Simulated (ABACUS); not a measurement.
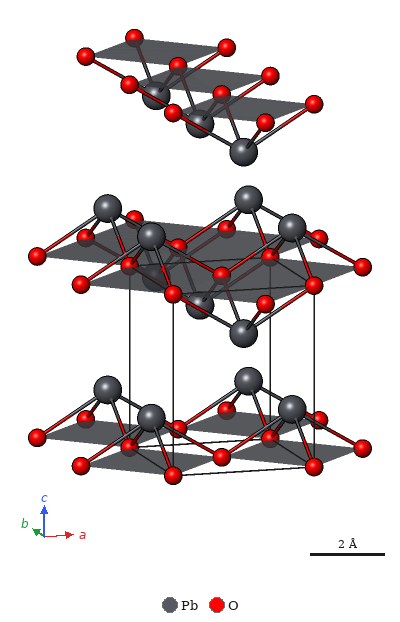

The structure as given in the input (polyhedral view of the cell of the calculation, repeated 1 × 2 × 2, seen slightly off an axis; polyhedra are completed across the faces of the cell). An atom can appear more than once, as a periodic image.

Band-structure run of PbO (part 1 of 2)

System: PbO (4 atoms in the cell).
Method: Kohn-Sham DFT of a periodic cell, r2SCAN, SG15 ONCV 1.2 PBE, no spin polarisation (ABACUS 3.10.1).

The structure derives from an entry of the Crystallography Open Database.

## The input
```
INPUT_PARAMETERS
suffix              PbO
calculation         scf
basis_type          pw
pseudo_dir          ./
latname             st
symmetry            1
dft_functional      MGGA_X_R2SCAN+MGGA_C_R2SCAN
ecutwfc             97
pseudo_rcut         7
nspin               1
nbands              30
ks_solver           dav
smearing_method     fd
smearing_sigma      0.00367493
scf_thr             1e-08
scf_nmax            100
mixing_type         broyden
mixing_beta         0.7
cal_force           1
cal_stress          1
mixing_tau          1
out_chg             1
kpar                4
```

## File STRU
```
ATOMIC_SPECIES
Pb 207.2000 Pb_ONCV_PBE-1.2.upf
O 15.9990 O_ONCV_PBE-1.2.upf

LATTICE_CONSTANT
7.5400072373

LATTICE_PARAMETERS
1.2556390977

ATOMIC_POSITIONS
Direct

Pb
0.0
2
0.5000000000 0.0000000000 0.7600000000 1 1 1
0.0000000000 0.5000000000 0.2400000000 1 1 1

O
0.0
2
0.5000000000 0.5000000000 0.0000000000 1 1 1
0.0000000000 0.0000000000 0.0000000000 1 1 1
```

## File KPT
```
K_POINTS
0
Gamma
4 4 4 0 0 0
```

Command:
```bash
OMP_NUM_THREADS=1 mpirun -np 4 abacus > log
```

## Output
```
ABACUS v3.10.1

               Atomic-orbital Based Ab-initio Computation at UStc

 ------------------------------------------------------------------------------------

 READING GENERAL INFORMATION
                           global_out_dir = OUT.PbO/
                           global_in_card = INPUT
                               pseudo_dir = ./
                              orbital_dir =
                                    DSIZE = 4
                                    GSIZE = 1

 READING UNITCELL INFORMATION
                                    ntype = 2
                  lattice constant (Bohr) = 7.54001
              lattice constant (Angstrom) = 3.99

 READING ATOM TYPE 1
                               atom label = Pb
                      L=0, number of zeta = 1
                      L=1, number of zeta = 1
                      L=2, number of zeta = 1
             number of atom for this type = 2

 READING ATOM TYPE 2
                               atom label = O
                      L=0, number of zeta = 1
                      L=1, number of zeta = 1
                      L=2, number of zeta = 1
             number of atom for this type = 2

                        TOTAL ATOM NUMBER = 4
DIRECT COORDINATES
    atom                   x                   y                   z     mag                  vx                  vy                  vz
taud_Pb1            0.5000000000        0.0000000000        0.7600000000  0.0000        0.0000000000        0.0000000000        0.0000000000
taud_Pb2            0.0000000000        0.5000000000        0.2400000000  0.0000        0.0000000000        0.0000000000        0.0000000000
taud_O1            0.5000000000        0.5000000000        0.0000000000  0.0000        0.0000000000        0.0000000000        0.0000000000
taud_O2            0.0000000000        0.0000000000        0.0000000000  0.0000        0.0000000000        0.0000000000        0.0000000000

                          Volume (Bohr^3) = 538.245
                             Volume (A^3) = 79.7596

 Lattice vectors: (Cartesian coordinate: in unit of a_0)
                   +1                  +0                  +0
                   +0                  +1                  +0
                   +0                  +0            +1.25564
 Reciprocal vectors: (Cartesian coordinate: in unit of 2 pi/a_0)
                   +1                  -0                  +0
                   -0                  +1                  -0
                   +0                  -0           +0.796407
 The esolver type has been set to : ksdft_pw

                PAO radial cut off (Bohr) = 7

 Read in pseudopotential file is Pb_ONCV_PBE-1.2.upf
                     pseudopotential type = NC
          exchange-correlation functional = PBE
                 nonlocal core correction = 0
                        valence electrons = 14
                                     lmax = 3
                           number of zeta = 0
                     number of projectors = 8
                           L of projector = 0
                           L of projector = 0
                           L of projector = 1
                           L of projector = 1
                           L of projector = 2
                           L of projector = 2
                           L of projector = 3
                           L of projector = 3
 XC functional updated to : MGGA_X_R2SCAN+MGGA_C_R2SCAN
          exchange-correlation functional = MGGA_X_R2SCAN+MGGA_C_R2SCAN
                PAO radial cut off (Bohr) = 7

 Read in pseudopotential file is O_ONCV_PBE-1.2.upf
                     pseudopotential type = NC
          exchange-correlation functional = PBE
                 nonlocal core correction = 0
                        valence electrons = 6
                                     lmax = 1
                           number of zeta = 0
                     number of projectors = 4
                           L of projector = 0
                           L of projector = 0
                           L of projector = 1
                           L of projector = 1
 XC functional updated to : MGGA_X_R2SCAN+MGGA_C_R2SCAN
          exchange-correlation functional = MGGA_X_R2SCAN+MGGA_C_R2SCAN
     initial pseudo atomic orbital number = 0

 SETUP THE ELECTRONS NUMBER
            electron number of element Pb = 14
      total electron number of element Pb = 28
             electron number of element O = 6
       total electron number of element O = 12
            AUTOSET number of electrons:  = 40
                           occupied bands = 20
                                   NBANDS = 30
                                   NLOCAL = 36

%%%%%%%%%%%%%%%%%%%%%%%%%%%%%%%%%%%%%%%%%%%%%%%%%%%%%%%%%%%%%%%%%%%%%%%%%%%%%%%%%%%%%%%%%%%%%%%%%%%%%%%%%%
 Warning: the number of valence electrons in pseudopotential > 4 for Pb: [Xe] 4f14 5d10 6s2 6p2
 Pseudopotentials with additional electrons can yield (more) accurate outcomes, but may be less efficient.
 If you're confident that your chosen pseudopotential is appropriate, you can safely ignore this warning.
%%%%%%%%%%%%%%%%%%%%%%%%%%%%%%%%%%%%%%%%%%%%%%%%%%%%%%%%%%%%%%%%%%%%%%%%%%%%%%%%%%%%%%%%%%%%%%%%%%%%%%%%%%

 SETUP THE PLANE WAVE BASIS
 energy cutoff for charge/potential (unit:Ry) = 388
            fft grid for charge/potential = [ 48, 48, 60 ]
                        fft grid division = [ 1, 1, 1 ]
        big fft grid for charge/potential = [ 48, 48, 60 ]
                                     nbxx = 138240
                                     nrxx = 138240

 SETUP PLANE WAVES FOR CHARGE/POTENTIAL
                    number of plane waves = 69487
                         number of sticks = 1757

 PARALLEL PW FOR CHARGE/POTENTIAL
     PROC   COLUMNS(POT)             PW
        1           1757          69487
 --------------- sum -------------------
        1           1757          69487
                            number of |g| = 4106
                                  max |g| = 558.746
                                  min |g| = 0

----------- Double Check Mixing Parameters Begin ------------
mixing_type: broyden
mixing_beta: 0.7
mixing_gg0: 1
mixing_gg0_min: 0.1
mixing_ndim: 8
----------- Double Check Mixing Parameters End ------------

 LATTICE VECTORS: (CARTESIAN COORDINATE: IN UNIT OF A0)
                   +1                  +0                  +0
                   +0                  +1                  +0
                   +0                  +0            +1.25564
                       right hand lattice = 1
                                   NORM_A = 1
                                   NORM_B = 1
                                   NORM_C = 1.25564
                           ALPHA (DEGREE) = 90
                           BETA  (DEGREE) = 90
                           GAMMA (DEGREE) = 90

 The lattice vectors have been changed (STRU_SIMPLE.cif)

(for optimal symmetric configuration:)
                             BRAVAIS TYPE = 5
                     BRAVAIS LATTICE NAME = 05. Tetrogonal P (simple)
                                    ibrav = 5
                                    IBRAV = 5
                                  BRAVAIS = SIMPLE TETROGONAL CELL
                       LATTICE CONSTANT A = 1
                                C/A RATIO = 1.25564
Original cell was already a primitive cell.
                        ROTATION MATRICES = 16
              PURE POINT GROUP OPERATIONS = 8
                   SPACE GROUP OPERATIONS = 16
                                       C2 = 3
                                       C3 = 0
                                       C4 = 0
                                       C6 = 0
                                       S1 = 2
                                       S3 = 0
                                       S4 = 2
                                       S6 = 0
                              POINT GROUP = D_2d
               POINT GROUP IN SPACE GROUP = D_4h

 SETUP K-POINTS
                                    nspin = 1
                   Input type of k points = Monkhorst-Pack(Gamma)
                                   nkstot = 64
                       right hand lattice = 1
(for reciprocal lattice: )
                             BRAVAIS TYPE = 5
                     BRAVAIS LATTICE NAME = 05. Tetrogonal P (simple)
                                    ibrav = 5
                       right hand lattice = 1
(for k-lattice: )
                             BRAVAIS TYPE = 5
                     BRAVAIS LATTICE NAME = 05. Tetrogonal P (simple)
                                    ibrav = 5
                       right hand lattice = 1
                        ROTATION MATRICES = 16
                               nkstot_ibz = 18
K-POINTS REDUCTION ACCORDING TO SYMMETRY
     IBZ    DIRECT_X    DIRECT_Y    DIRECT_Z  WEIGHT  ibz2bz
       1  0.00000000  0.00000000  0.00000000  0.0156       0
       2  0.25000000  0.00000000  0.00000000  0.0625       1
       3  0.50000000  0.00000000  0.00000000  0.0312       2
       4  0.25000000  0.25000000  0.00000000  0.0625       5
       5  0.50000000  0.25000000  0.00000000  0.0625       6
       6  0.50000000  0.50000000  0.00000000  0.0156      10
       7  0.00000000  0.00000000  0.25000000  0.0312      16
       8  0.25000000  0.00000000  0.25000000  0.1250      17
       9  0.50000000  0.00000000  0.25000000  0.0625      18
      10  0.25000000  0.25000000  0.25000000  0.1250      21
      11  0.50000000  0.25000000  0.25000000  0.1250      22
      12  0.50000000  0.50000000  0.25000000  0.0312      26
      13  0.00000000  0.00000000  0.50000000  0.0156      32
      14  0.25000000  0.00000000  0.50000000  0.0625      33
      15  0.50000000  0.00000000  0.50000000  0.0312      34
      16  0.25000000  0.25000000  0.50000000  0.0625      37
      17  0.50000000  0.25000000  0.50000000  0.0625      38
      18  0.50000000  0.50000000  0.50000000  0.0156      42

                               nkstot now = 18
[... K-POINTS DIRECT COORDINATES: 18 rows ...]

           k-point number in this process = 5
       minimum distributed K point number = 4
[... stars of the k points ...]

[... K-POINTS CARTESIAN COORDINATES: 5 rows ...]

[... K-POINTS DIRECT COORDINATES: 5 rows ...]

 SETUP PLANE WAVES FOR WAVE FUNCTIONS
     energy cutoff for wavefunc (unit:Ry) = 97
              fft grid for wave functions = [ 48, 48, 60 ]
                    number of plane waves = 10031
                         number of sticks = 489

 PARALLEL PW FOR WAVE FUNCTIONS
     PROC   COLUMNS(POT)             PW
        1            489          10031
 --------------- sum -------------------
        1            489          10031

 SETUP NONLOCAL PSEUDOPOTENTIALS IN PLANE WAVE BASIS
 Pb non-local projectors:
 projector 1 L=0
 projector 2 L=0
 projector 3 L=1
 projector 4 L=1
 projector 5 L=2
 projector 6 L=2
 projector 7 L=3
 projector 8 L=3
 O non-local projectors:
 projector 1 L=0
 projector 2 L=0
 projector 3 L=1
 projector 4 L=1
      TOTAL NUMBER OF NONLOCAL PROJECTORS = 80

 Init Non-Local PseudoPotential table :
 Init Non-Local-Pseudopotential done.

                                     npwx = 8700

 -------------------------------------------
 SELF-CONSISTENT
 -------------------------------------------
                                 init_chg = atomic

 PW ALGORITHM --------------- ION=   1  ELEC=   1--------------------------------

 Density error is 1.27017118541
                          Error Threshold = 0.01
----------------------------------------------------------
     Energy           Rydberg                 eV
----------------------------------------------------------
 E_KohnSham     -287.8318085216      -3916.1526615391
 E_Harris       -279.7436202298      -3806.1072142740
 E_Fermi        0.6314191913         8.5908988286
----------------------------------------------------------

 PW ALGORITHM --------------- ION=   1  ELEC=   2--------------------------------

 Density error is 1.93798877054
                          Error Threshold = 0.00317542796351
----------------------------------------------------------
     Energy           Rydberg                 eV
----------------------------------------------------------
 E_KohnSham     -288.0122468498      -3918.6076509397
 E_Harris       -297.2442245636      -4044.2151516564
 E_Fermi        0.8243137021         11.2153632874
----------------------------------------------------------

 PW ALGORITHM --------------- ION=   1  ELEC=   3--------------------------------

 Density error is 0.0570818435648
                          Error Threshold = 0.00317542796351
----------------------------------------------------------
     Energy           Rydberg                 eV
----------------------------------------------------------
 E_KohnSham     -288.4239259330      -3924.2088322182
 E_Harris       -286.2044919393      -3894.0118835698
 E_Fermi        0.7014886439         9.5442426399
----------------------------------------------------------

 PW ALGORITHM --------------- ION=   1  ELEC=   4--------------------------------

 Density error is 0.00188866189992
                          Error Threshold = 0.000142704608912
----------------------------------------------------------
     Energy           Rydberg                 eV
----------------------------------------------------------
 E_KohnSham     -288.4350485603      -3924.3601633263
 E_Harris       -288.2655539545      -3922.0540709073
 E_Fermi        0.7154102208         9.7336554097
----------------------------------------------------------

 PW ALGORITHM --------------- ION=   1  ELEC=   5--------------------------------
```
